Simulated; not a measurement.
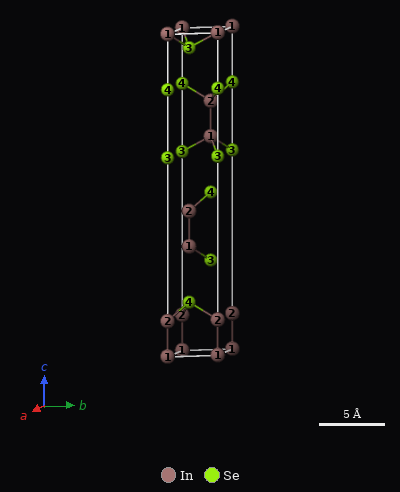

*The structure (ball-and-stick view of the cell 3 times as large as that of the calculation, set on its symmetry axes, seen slightly off an axis; atoms are numbered from 1 in the order of the input).*

Near neighbours in the crystal (not all of them lie inside the picture): In has 1 In at 2.78 Å and 3 Se at 2.64 Å; Se has 3 In at 2.64 Å.

**Run report: InSe, single-point calculation**

InSe (4 atoms in the cell), computed with DFT PBEsol, scalar-relativistic, plane waves, PAW, PAW set soft_1, no spin polarisation.

The structure derives from an entry of the Crystallography Open Database. Figures and captions count atoms from 1; the log counts them from 0 in places.

## Output
```
Warning: [file] the record states the generating functional pbe (its physics header spells it `PBE`), which answers neither for hamiltonian.xc's functional nor for the pbesol family's — results may be inconsistent (PPs are generated against a specific XC)
Warning: [file] the record states the generating functional pbe (its physics header spells it `PBE`), which answers neither for hamiltonian.xc's functional nor for the pbesol family's — results may be inconsistent (PPs are generated against a specific XC)
basis.fft_grid_basis auto: the FFT boxes are laid along the combinations [[1, 0, -1], [0, 1, -1], [0, 0, 1]] of the cell's own vectors, 4.009, 4.009 and 8.741 Å long. The dense box has 27×27×60 points. Along the cell's own vectors, as sized, it would have 60×60×60, 4.94 times as many. Of the 6 symmetry operations that the crystal satisfies within crystal.symmetry.tolerance (time reversal apart; of a slab, those that keep its plane) the dense box along the cell's own vectors carries 6, and the one as laid loses 4 of those. basis.fft_grid_basis: typed keeps the cell's own vectors: state it where this run's energies or levels are differenced outside the engine with another run's, or held beside a run that keeps those vectors.
Engine: dft, x86_64-unknown-linux-gnu
Pseudopotentials: kind: paw
Pseudopotential: In, paw, valence charge 13, recommended cutoff 420 eV (normal), [file]
Pseudopotential: Se, paw, valence charge 16, recommended cutoff 420 eV (normal), [file]
Functional definition: PBEsol
  exchange = pbesol_x
  correlation = pbesol_c
Crystal: 4 atoms, lattice volume = 117.307 Å³
Basis set: ecut = 420 eV, 2309 PW (Γ), FFT grids on a1−a3, a2−a3, a3, exchange–correlation on 54×54×120 points (8 copies of the dense FFT grid, shifted against one another)
Bands: 35, of which v1, the nominal top of the filled ones, is band 29 counted from 1 (28 counted from 0)
Symmetry: 6 space group operations
Space group: R3m (ITA 160), of the structure as read, at distance tolerance 4.9e-5 Å
k-points: 189 of 1728 (time reversal used)
Non-local potential: In, projectors of the file, l = 0: 2, l = 1: 2, l = 2: 2, l = 3: 1
Non-local potential: Se, projectors of the file, l = 0: 2, l = 1: 2, l = 2: 3, l = 3: 1
PAW form: soft (Blöchl's): semilocal exchange-correlation on the pseudo side does not see the compensation charge
PAW frozen core: In, regenerated for the run's functional, and the local potential with it (the file was generated under x = pbe(κ = 0.804, μ = 0.2195149727645171), c = pbe(β = 0.06672455060314922))
PAW frozen core: Se, regenerated for the run's functional, and the local potential with it (the file was generated under x = pbe(κ = 0.804, μ = 0.2195149727645171), c = pbe(β = 0.06672455060314922))
PAW one-centre angular grid: In, 590 points (default); XC on 64 Gauss nodes
PAW one-centre angular grid: Se, 590 points (default); XC on 64 Gauss nodes
Initial density: superposition of atomic densities (chi_scale 0.1, normalization cell, long waves kept (reshape's long-wave potential 0.70 eV rms))
Initial wavefunctions: pseudopotential atomic-orbital guess
Functional: x = pbesol(κ = 0.804, μ = 0.12345679012345678), c = pbesol(β = 0.046)
SCF iter   1: F=—  HF=-21904.058406 eV  |F-HF|=—  |Δ(HF+E_count)|=         —  Δρ=4.98e-2  dr2=1.55e1  ethr=3.10e-3  ⟨swp⟩=7.1  Hψ=28996  notcnv=0
preconditioner: auto → Resta (q_TF=auto, 2.426 Å⁻¹)  ε∞=3.1  [insulator: Δε(μ)=0.188 eV  Ē_g=14.515 eV  σ=0.030 eV  W_gap=1.00  n_scr=30 (ndim 8)  ℏωp=21.1 eV  f_vac=0.031  D(μ)=0.00/eV (n_scr^D=0)  ε∞_Penn≈3.1]
SCF iter   2: F=—  HF=-21901.488639 eV  |F-HF|=—  |Δ(HF+E_count)|=    2.57e0  Δρ=1.94e-2  dr2=5.14e-1  ethr=3.10e-3  ⟨swp⟩=4.7  Hψ=14599  notcnv=0  defer=215
SCF iter   3: F=—  HF=-21901.338161 eV  |F-HF|=—  |Δ(HF+E_count)|=   1.50e-1  Δρ=1.11e-2  dr2=1.13e-1  ethr=8.86e-4  ⟨swp⟩=2.9  Hψ=13974  notcnv=0  defer=189
automatic band count: iteration 3 solves 34 bands in place of 35: the levels show a gap, and the empty bands left out lie too high to hold charge; the band table lists the bands solved (type scf.n_extra_bands for more)
SCF iter   4: F=—  HF=-21901.302946 eV  |F-HF|=—  |Δ(HF+E_count)|=   3.52e-2  Δρ=1.45e-3  dr2=5.82e-3  ethr=1.95e-4  ⟨swp⟩=3.2  Hψ=12469  notcnv=0  defer=1
automatic band count: iteration 4 solves 33 bands in place of 34: the levels show a gap, and the empty bands left out lie too high to hold charge; the band table lists the bands solved (type scf.n_extra_bands for more)
SCF iter   5: F=—  HF=-21901.300692 eV  |F-HF|=—  |Δ(HF+E_count)|=   2.25e-3  Δρ=7.75e-4  dr2=9.70e-4  ethr=1.00e-5  ⟨swp⟩=2.0  Hψ=12129  notcnv=0
SCF iter   6: F=—  HF=-21901.301246 eV  |F-HF|=—  |Δ(HF+E_count)|=   5.54e-4  Δρ=1.94e-4  dr2=1.65e-4  ethr=1.67e-6  ⟨swp⟩=2.0  Hψ=7624  notcnv=0
SCF iter   7: F=—  HF=-21901.301271 eV  |F-HF|=—  |Δ(HF+E_count)|=   2.53e-5  Δρ=5.50e-5  dr2=1.19e-5  ethr=2.85e-7  ⟨swp⟩=2.0  Hψ=7348  notcnv=0
SCF iter   8: F=—  HF=-21901.301285 eV  |F-HF|=—  |Δ(HF+E_count)|=   1.33e-5  Δρ=1.88e-5  dr2=5.87e-7  ethr=2.05e-8  ⟨swp⟩=2.0  Hψ=9607  notcnv=0
SCF iter   9: F=—  HF=-21901.301285 eV  |F-HF|=—  |Δ(HF+E_count)|=   3.46e-7  Δρ=6.50e-6  dr2=1.64e-7  ethr=1.72e-10  ⟨swp⟩=6.6  Hψ=29528  notcnv=0
SCF iter  10: F=-21901.301285 eV  HF=-21901.301285 eV  |F-HF|=4.33e-9  |Δ(HF+E_count)|=   2.48e-8  Δρ=2.80e-6  dr2=1.45e-8  ethr=1.72e-10  ⟨swp⟩=4.0  Hψ=23444  notcnv=0
SCF 1 converged in 10 iterations: F = -21901.301285 eV  dr2 = 1.45e-8
  greatest PAW one-centre occupation: 1.000 electrons in one spin orbital (limit 2), on the Se atom at site 3 (counted from 0), in its partial waves of l = 2
```

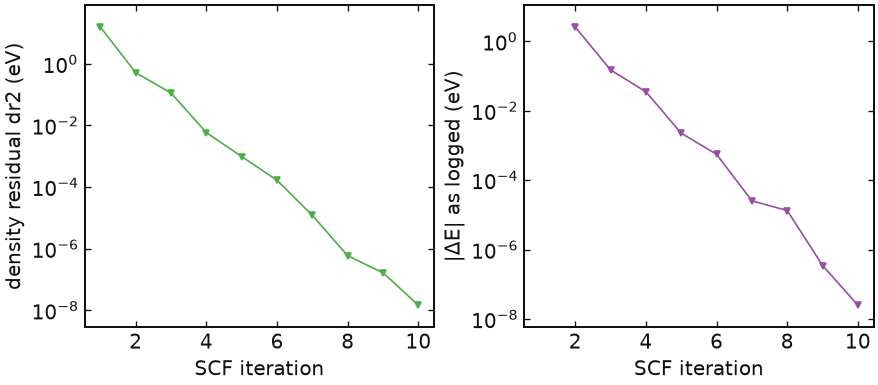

*Convergence of the self-consistent field: density residual dr2 and size of the energy change against the SCF iteration.*

The residual falls at every step.

```
SCF converged after 10 iterations
Free energy (F): -21901.301285 eV
Harris-Foulkes:  -21901.301285 eV  (|F-HF|=4.33e-9)
Internal energy: -21901.301285 eV  (E = F + TS)
E sigma→0 (E₀):  -21901.301285 eV
Fermi energy:    7.131413 eV
--- Per-component energies (eV) ---
  E_band       = -931.209949
  E_kinetic    = 658.509852
  E_local      = -8252.891734  (includes V_loc(G=0)·N_el)
  E_nonlocal   = -48.234580
  E_hartree    = 4002.030048
  E_xc         = -451.762145
  E_vxc        = -358.907161  (∫ρ·V_xc dr)
  E_paw        = -12448.972536  (= ΣΔE_a)
  E_vpaw       = -933.747611  (= ΣTr[D̂ρ^β])
  E_aug_tail   = -0.000478  (compensation charges beyond the density's cutoff)
  E_ewald      = -5362.468423
  E_core_change = 2.488711  (= ΣΔE_core)
  E_smearing   = -0.000000  (= −TS)
  E_closure    = -0.000000  (closes the sum)
  Σ components = -21901.301285   (vs F -21901.301285, Δ=0.00e0)
--- Forces (eV/Å), atoms counted from 1 ---
  atom   1  In     0.00000000    -0.00000000     0.00050746
  atom   2  In     0.00000000     0.00000000    -0.00051777
  atom   3  Se     0.00000000     0.00000000    -0.00012649
  atom   4  Se     0.00000000    -0.00000000     0.00009866
  max |Σ_I F_I| component: 3.81e-5 eV/Å
--- Stress (GPa, compression-positive) ---
       -0.000026       0.000000       0.000000
        0.000000      -0.000026       0.000000
       -0.000000       0.000000      -0.001010
  P = ⅓ Tr σ = -0.0004 GPa (-0.004 kbar)
--- Band table (eV; the first three rows and the last of 189) ---
  k-point 0: bands = ["-40.5530", "-40.5530", "-40.5522", "-40.5522", "-40.5251", "-40.5251", "-40.5249", "-40.5249", "-40.5149", "-40.5144", "-7.7969", "-7.5976", "-7.5976", "-7.5078", "-7.5078", "-7.4984", "-7.4984", "-7.3148", "-7.3148", "-7.3047", "-6.5769", "-6.1707", "0.5821", "3.5235", "5.4173", "5.6780", "5.6780", "5.7614", "5.7614", "8.5919", "8.9656", "11.2660", "11.2660"]
  k-point 1: bands = ["-40.5530", "-40.5530", "-40.5522", "-40.5521", "-40.5251", "-40.5251", "-40.5249", "-40.5249", "-40.5149", "-40.5144", "-7.7970", "-7.6279", "-7.5965", "-7.5405", "-7.5027", "-7.5005", "-7.4947", "-7.3409", "-7.3155", "-7.2669", "-6.4950", "-6.1038", "0.6340", "3.4046", "5.0460", "5.4664", "5.5839", "5.6860", "5.7880", "8.7924", "9.3607", "10.8429", "11.3388"]
  k-point 2: bands = ["-40.5530", "-40.5530", "-40.5522", "-40.5521", "-40.5251", "-40.5251", "-40.5249", "-40.5249", "-40.5149", "-40.5144", "-7.8029", "-7.6897", "-7.6147", "-7.5945", "-7.5061", "-7.4886", "-7.4835", "-7.3574", "-7.3171", "-7.2270", "-6.2790", "-5.9222", "0.7676", "3.0336", "4.2405", "5.1298", "5.3568", "5.4805", "5.8918", "9.0586", "9.6094", "10.5957", "11.4819"]
  k-point 188: bands = ["-40.5530", "-40.5530", "-40.5522", "-40.5522", "-40.5251", "-40.5251", "-40.5249", "-40.5249", "-40.5149", "-40.5144", "-7.7968", "-7.5978", "-7.5978", "-7.5077", "-7.5077", "-7.4984", "-7.4984", "-7.3147", "-7.3147", "-7.3146", "-6.4222", "-6.3323", "0.9138", "2.6448", "5.6039", "5.6039", "5.8424", "5.8424", "6.9475", "7.3153", "9.0326", "11.1857", "11.1857"]
```

This output came from the following input.

## Input
```yaml
crystal:
  lattice:
    - [2.0044252112, 1.1572554352, 8.4285610644]
    - [-2.0044252112, 1.1572554352, 8.4285610644]
    - [0.0, -2.3145108705, 8.4285610644]
  atoms:
    - { symbol: In, position: [0.0011855704, 0.0011855704, 0.0011855704] }
    - { symbol: In, position: [0.1110052137, 0.1110052137, 0.1110052137] }
    - { symbol: Se, position: [0.6173361197, 0.6173361197, 0.6173361197] }
    - { symbol: Se, position: [0.8281730963, 0.8281730963, 0.8281730963] }
basis:
  ecutwfc: 420
kpoints:
  mp_grid: { grid: [12, 12, 12] }
hamiltonian:
  xc: pbesol
  pseudopotentials: { kind: paw, paw: { folder: soft_1 } }
scf:
  occupations: { method: gaussian, width: 0.03 }
output:
  forces: true
  stress: true
  eigenvalues: true
```

Launch command:
```bash
dft run input.yaml --threads 1 --pin off --max-ram 2048MiB --backend cpu --events-out ev --progress --plain --runs-dir out
```

## Results in brief

```json
{"quantity": "outcome", "value": "converged"}
{"quantity": "space group (tolerance 0.01 Å)", "value": "R3m (160)"}
{"quantity": "electrons treated", "value": "58"}
{"quantity": "free energy", "value": "−21901.3013 eV"}
{"quantity": "Fermi energy", "value": "7.131 eV"}
{"quantity": "gap on the k-point mesh", "value": "0.37 eV"}
{"quantity": "pressure", "value": "0.00 GPa"}
{"quantity": "largest force (length of the vector)", "value": "0.001 eV/Å"}
{"quantity": "hardware", "value": "1 thread of Intel Xeon @ 2.50GHz (Skylake/Cascade Lake), 12 GiB of memory available, shared host"}
{"quantity": "wall time", "value": "1.7 min"}
{"quantity": "peak memory", "value": "0.95 GiB"}
```

## Notes

The program warns: the PAW datasets were made with another functional.
